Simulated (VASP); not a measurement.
# AgBr: electron bands, by element

Bromargyrite (AgBr), cubic, space group Fm3̄m (No. 225), a = 5.774 Å. Calculated in VASP with the LDA functional (a plane-wave cutoff of 350 eV and 10 × 10 × 10 k-points). The size of the dots shows how much of each state lies on each element, as shares of the weight projected on atoms.

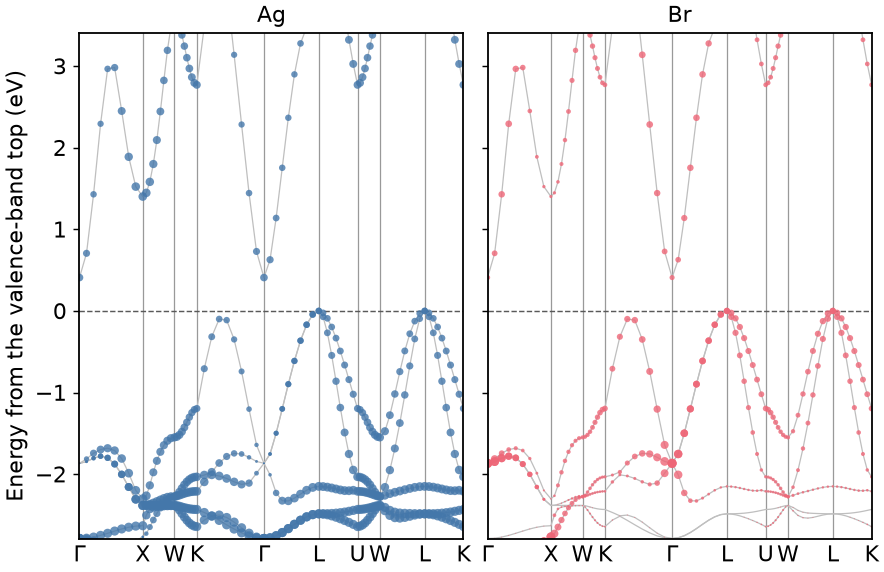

At the valence-band top, at L, 52 % of the weight lies on Ag and 48 % on Br. At the conduction-band bottom, at Γ, 69 % of the weight lies on Ag and 31 % on Br. On the lines shown, the highest filled state is at L, the lowest empty one at Γ. The gap between them is 0.41 eV and indirect; the smallest vertical gap is 2.28 eV, at Γ. Gaps from LDA tend to fall short of measured ones, often by a third or more. The run leaves out spin–orbit coupling, which splits some of these bands by up to a few tenths of an eV.

The run (VASP, SCF and bands, LDA, AgBr, 2 atoms, k-mesh 10×10×10, cutoff 350 eV) took 11 s on 4 MPI ranks of Intel Xeon 6975P-C (Granite Rapids), shared host.
